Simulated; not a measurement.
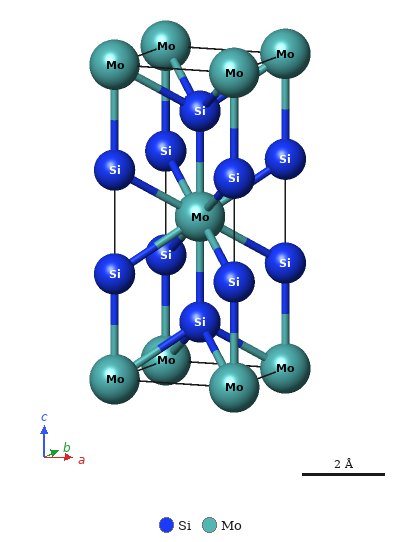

The input geometry (ball-and-stick view of the cell 2 times as large as that of the calculation, set on its symmetry axes, seen slightly off an axis).

# MoSi2: single-point calculation

System: MoSi2 (I4/mmm, 3 atoms in the cell).
Method: DFT PBE, scalar-relativistic, plane waves, PAW, no spin polarisation.

The structure derives from an entry of the Crystallography Open Database. It belongs to a series of runs on one base structure; here: bands on a fine mesh, Fermi surface.

### What the program printed
```
Engine: dft, aarch64-unknown-linux-gnu
Pseudopotentials: kind: paw
Pseudopotential: Si, paw, valence charge 4, recommended cutoff 420 eV (normal), Si.paw
Pseudopotential: Mo, paw, valence charge 14, recommended cutoff 420 eV (normal), Mo.paw
Functional definition: PBE
  parameter kappa = 0.804
  parameter beta = 0.06672455060314922
  exchange = pbe_x(kappa = kappa, mu = beta*pi^2/3)
  correlation = pbe_c(beta = beta)
Crystal: 3 atoms, lattice volume = 40.248 Å³
Basis set: ecut = 420 eV, 769 PW (Γ), exchange–correlation on 64×64×64 points (8 copies of the dense FFT grid, shifted against one another)
Bands: 15, of which v1, the nominal top of the filled ones, is band 11 counted from 1 (10 counted from 0)
Symmetry: 16 space group operations
Space group: I4/mmm (ITA 139), of the structure as read, at distance tolerance 3.4e-5 Å
k-points: 244 of 2744
Non-local potential: Si, projectors of the file, l = 0: 2, l = 1: 2, l = 2: 2
Non-local potential: Mo, projectors of the file, l = 0: 3, l = 1: 2, l = 2: 2, l = 3: 1
PAW form: soft (Blöchl's): semilocal exchange-correlation on the pseudo side does not see the compensation charge
PAW one-centre angular grid: Si, 110 points (default); XC on 64 Gauss nodes
PAW one-centre angular grid: Mo, 590 points (default); XC on 64 Gauss nodes
Initial density: superposition of atomic densities (neutral atoms: chi_scale 0, normalization atom), corrected by the library's trained network
Initial wavefunctions: pseudopotential atomic-orbital guess
Functional: x = pbe(κ = 0.804, μ = 0.2195149727645171), c = pbe(β = 0.06672455060314922)
SCF iter   1: F=—  HF=-6229.122596 eV  |F-HF|=—  |Δ(HF+E_count)|=         —  Δρ=4.59e-3  dr2=7.79e-3  ethr=1.77e-3  ⟨swp⟩=5.4  Hψ=21037  notcnv=0
preconditioner: auto → Kerker (q_TF=auto, 2.467 Å⁻¹)  [metal: Δε(μ)=0.026 eV  Ē_g=7.728 eV  σ=0.050 eV  W_gap=0.28  n_scr=10 (ndim 8)  ℏωp=21.9 eV  f_vac=0.000  D(μ)=0.33/eV (n_scr^D=0)]
SCF iter   2: F=—  HF=-6229.121619 eV  |F-HF|=—  |Δ(HF+E_count)|=   9.76e-4  Δρ=2.44e-3  dr2=2.16e-3  ethr=3.54e-5  ⟨swp⟩=1.2  Hψ=5681  notcnv=0
SCF iter   3: F=—  HF=-6229.121242 eV  |F-HF|=—  |Δ(HF+E_count)|=   3.77e-4  Δρ=4.88e-4  dr2=1.77e-4  ethr=9.82e-6  ⟨swp⟩=2.5  Hψ=6185  notcnv=0
SCF iter   4: F=—  HF=-6229.121207 eV  |F-HF|=—  |Δ(HF+E_count)|=   3.54e-5  Δρ=1.49e-4  dr2=6.71e-6  ethr=8.06e-7  ⟨swp⟩=2.3  Hψ=4845  notcnv=0
SCF iter   5: F=—  HF=-6229.121210 eV  |F-HF|=—  |Δ(HF+E_count)|=   3.12e-6  Δρ=2.43e-5  dr2=2.95e-7  ethr=3.05e-8  ⟨swp⟩=2.1  Hψ=5169  notcnv=0
SCF iter   6: F=—  HF=-6229.121210 eV  |F-HF|=—  |Δ(HF+E_count)|=   6.41e-8  Δρ=4.64e-6  dr2=7.23e-9  ethr=1.34e-9  ⟨swp⟩=2.3  Hψ=5280  notcnv=0
SCF iter   7: F=—  HF=-6229.121210 eV  |F-HF|=—  |Δ(HF+E_count)|=  1.08e-10  Δρ=6.00e-7  dr2=1.11e-10  ethr=3.28e-11  ⟨swp⟩=2.5  Hψ=5717  notcnv=0
SCF iter   8: F=-6229.121210 eV  HF=-6229.121210 eV  |F-HF|=9.09e-13  |Δ(HF+E_count)|=  3.64e-12  Δρ=9.39e-8  dr2=3.51e-12  ethr=1.00e-12  ⟨swp⟩=5.2  Hψ=14545  notcnv=0
SCF 1 converged in 8 iterations: F = -6229.121210 eV  dr2 = 3.51e-12
  greatest PAW one-centre occupation: 0.998 electrons in one spin orbital (limit 2), on the Mo atom at site 2 (counted from 0), in its partial waves of l = 0
```

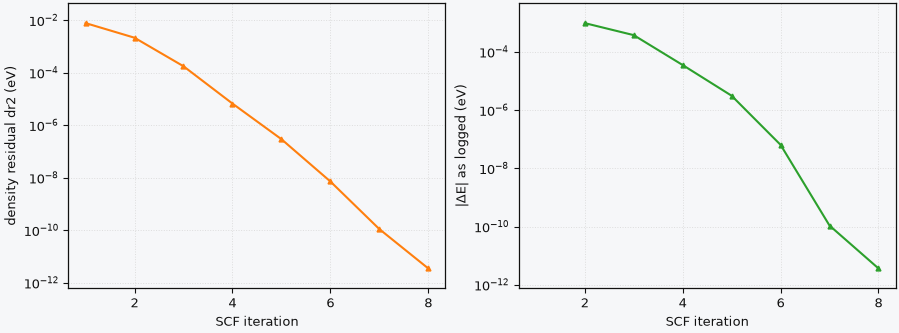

Convergence of the self-consistent field: density residual dr2 and size of the energy change against the SCF iteration. The residual falls at every step.

```
NSCF: frozen V_eff on 1330 k-points
SCF converged after 8 iterations
Free energy (F): -6229.121210 eV
Harris-Foulkes:  -6229.121210 eV  (|F-HF|=9.09e-13)
Internal energy: -6229.120671 eV  (E = F + TS)
E sigma→0 (E₀):  -6229.120940 eV
Entropy (-TS):   -0.000539 eV (-0.180 meV/atom)
Fermi energy:    16.016402 eV
--- Per-component energies (eV) ---
  E_band       = -46.703205
  E_kinetic    = 531.337619
  E_local      = -1149.630398  (includes V_loc(G=0)·N_el)
  E_nonlocal   = 192.694635
  E_hartree    = 428.369728
  E_xc         = -298.507061
  E_vxc        = -328.868807  (∫ρ·V_xc dr)
  E_paw        = -4226.807275  (= ΣΔE_a)
  E_vpaw       = -148.975792  (= ΣTr[D̂ρ^β])
  E_aug_tail   = 0.000028  (compensation charges beyond the density's cutoff)
  E_ewald      = -1706.577946
  E_smearing   = -0.000539  (= −TS)
  E_closure    = 0.000000  (closes the sum)
  Σ components = -6229.121210   (vs F -6229.121210, Δ=0.00e0)
--- Forces (eV/Å), atoms counted from 1 ---
  atom   1  Si    -0.00000000     0.00000000    -0.00000800
  atom   2  Si     0.00000000     0.00000000     0.00000800
  atom   3  Mo     0.00000000     0.00000000     0.00000000
  max |Σ_I F_I| component: 5.55e-17 eV/Å
--- Stress (GPa, compression-positive) ---
        2.539122       0.000000       0.000000
        0.000000       2.539122       0.000000
        0.000000      -0.000000       2.529070
  P = ⅓ Tr σ = 2.5358 GPa (25.358 kbar)
--- Band table (eV; the first three rows and the last of 244) ---
  k-point 0: bands = ["-44.7520", "-18.9019", "-18.8238", "-18.8238", "2.5502", "9.5897", "12.5531", "12.9239", "13.3505", "13.3505", "16.3362", "19.1141", "19.1646", "19.4897", "19.4897"]
  k-point 1: bands = ["-44.7502", "-18.8994", "-18.8363", "-18.8345", "2.7082", "9.7300", "12.0141", "12.9563", "12.9675", "13.9419", "15.7493", "18.6401", "19.3145", "19.4426", "19.5648"]
  k-point 2: bands = ["-44.7451", "-18.8924", "-18.8703", "-18.8643", "3.1703", "10.0978", "11.3721", "12.0956", "13.1066", "14.5126", "14.5593", "18.1972", "19.2980", "19.7029", "19.7109"]
  k-point 243: bands = ["-44.7514", "-18.9260", "-18.8254", "-18.8254", "4.4382", "5.8768", "12.4490", "13.7778", "15.3898", "15.3898", "15.4872", "15.4872", "16.4700", "20.6944", "21.0971"]
--- Fermi surface from the table of eigenstates, both spin states counted (twice the sheets' area in a run without spin) ---
  How far the three rows differ hints at the mesh's error and does not bound it.
  reading                E - E_F (eV)   area (Å⁻²)  resistivity times mean free path along x, y, z (Ω·m²), under one mean free path over the surface
  by tetrahedra               -0.0548        5.669  6.1108e-15  6.1108e-15  4.3656e-15
  by the states' slopes  not read: the table lacks a row of a band that the level cuts (widen output.eigenstates.e_range, raise output.eigenstates.top_band)
  on every second point       -0.0635        5.222  6.5714e-15  6.5714e-15  4.8061e-15
```

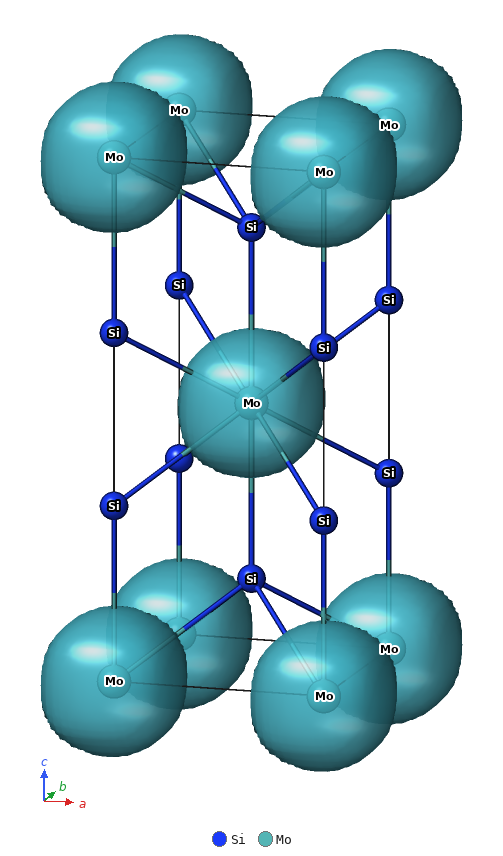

Isosurface of the valence pseudo-density at 0.5 e/Å³ (cyan), seen slightly off an axis. Sticks mark near contacts. The outline is the cell set on symmetry axes. At this value the density breaks into separate islands; it holds about 50 % of the electrons treated as valence (semicore included). It is pinched off along the Si–Mo (2.61 Å) contacts. On the grid the lowest density along these lines, outside the cores, is 0.4 e/Å³ (Si–Mo, 2.61 Å). The fields are those of the smooth PAW valence density.

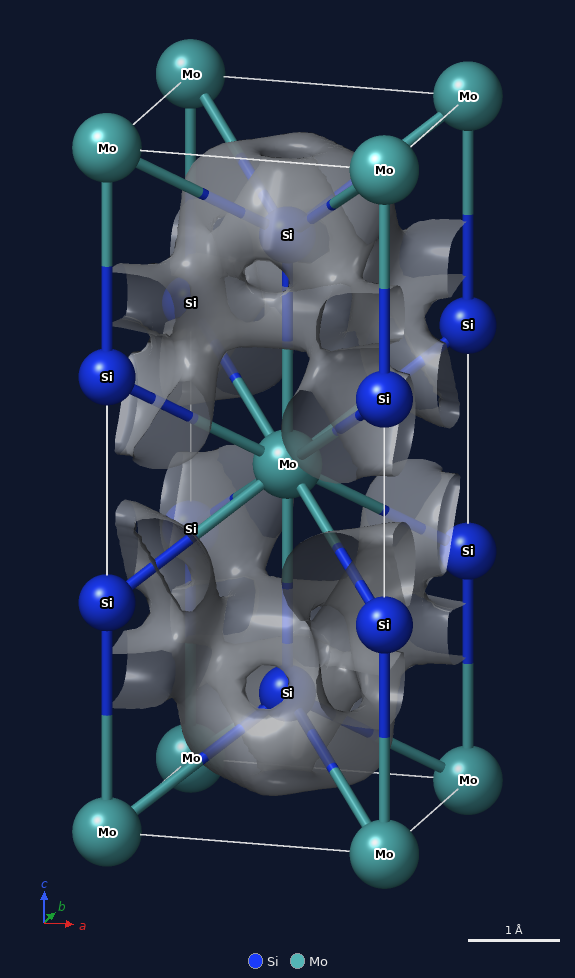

Isosurface of the electron localisation function at 0.55 (grey), seen slightly off an axis. Core shells and regions of very low density are left out. Sticks mark near contacts. The outline is the cell set on symmetry axes. Along the contacts the grid gives the following. Si–Mo (2.61 Å): the ELF is about 0.40 at the midpoint.

The run was set up as follows.

### The input
```yaml
crystal:
  lattice:
    - [-1.6015580395, 1.6015580395, 3.9228543747]
    - [1.6015580395, -1.6015580395, 3.9228543747]
    - [1.6015580395, 1.6015580395, -3.9228543747]
  atoms:
    - { symbol: Si, position: [0.3349203053, 0.3349203053, 0.0] }
    - { symbol: Si, position: [0.6650796947, 0.6650796947, 0.0] }
    - { symbol: Mo, position: [0.0, 0.0, 0.0] }
basis:
  ecutwfc: 420
  ecutrho_ratio: 4
kpoints:
  mp_grid: { grid: [14, 14, 14] }
hamiltonian:
  xc: pbe
scf:
  occupations: { method: gaussian, width: 0.05 }
output:
  forces: true
  stress: true
  eigenvalues: true
  eigenstates:
    nscf_kmesh: { grid: [26, 26, 26] }
    de_dk: true
    e_range: [-2.5, 2.5]
  write_density: true
  write_potential: true
  elf: true
  volumetric_format: npy
```

Command:
```bash
dft run input.yaml --threads 4 --pin off --max-ram 9216MiB --backend cpu --events-out ev --progress --plain --runs-dir out
```

### Results in brief

| quantity | value |
| --- | --- |
| outcome | converged |
| space group (tolerance 0.01 Å) | I4/mmm (139) |
| electrons treated | 22 |
| free energy | −6229.1212 eV |
| Fermi energy | 16.016 eV |
| gap on the k-point mesh | none (metallic) |
| pressure | 2.54 GPa |
| largest force (length of the vector) | under 0.001 eV/Å |
| hardware | 4 threads of Arm Neoverse V1, 24 GiB of memory available, shared host |
| wall time | 9.8 s (CPU time 36 s) |
| peak memory | 0.74 GiB |
